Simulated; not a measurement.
## NaC3O3 (Fddd) (112 atoms): a reference run and its variants

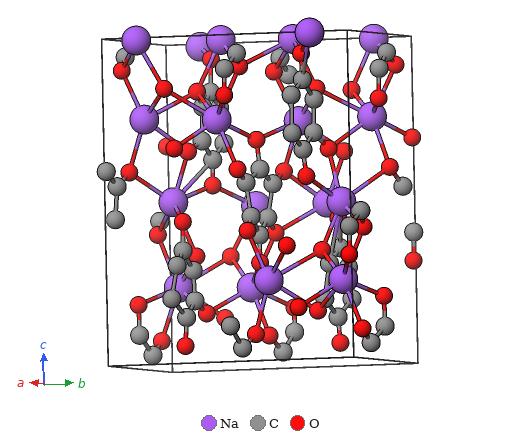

The cell (sodium purple, carbon grey, oxygen red). Bonds to atoms that aren't drawn are left out. Some periodic images of atoms are drawn too.

The cell holds 112 atoms: 16 Na, 48 C and 48 O. Cell: a = 7.925 Å, b = 11.483 Å, c = 14.321 Å, α = 90.0°, β = 90.0°, γ = 90.0°. It derives from NaC3O3 (Fddd), repeated 1×1×1. NaC3O3, space group Fddd, structure from the Crystallography Open Database, 1 x 1 x 1 conventional cells; every coordinate displaced by a Gaussian of 0.06 Å.

Geometry: as built.

Reference run: Kohn-Sham DFT, PBE, PAW (set soft_2), plane waves, cutoff 420 eV, k-mesh 2×1×1, gaussian smearing of 0.025 eV.

- r.m.s. force component: 4.166 eV/Å
- pressure: 7.816 GPa
- gap (highest filled to lowest empty level): 0.439 eV
- SCF cycles: 16
- time: 64 s on 4 threads of Arm Neoverse V2, shared host

Variants, in no order:
A. accuracy = "medium" and hamiltonian.dispersion = "d3bjatm"
B. cutoff 200 eV
C. functional LDA
D. k-mesh 3×2×2
E. Γ point alone

**Question.** Rank the variants by how far their forces lie from the reference's, least first.

D, A, E, C, B.

| variant | Δ force, r.m.s. (meV/Å) | share of r.m.s. force (%) |
| --- | --- | --- |
| D. k-mesh 3×2×2 | 2.56 | 0.0615 |
| A. accuracy = "medium" and hamiltonian.dispersion = "d3bjatm" | 16.3 | 0.392 |
| E. Γ point alone | 30.1 | 0.724 |
| C. functional LDA | 327 | 7.84 |
| B. cutoff 200 eV | 1289 | 30.9 |

[Hosts, paths, dates, database ids (printed as entryN), source tags and the programs' standing remarks are cut or masked in the printed files.]
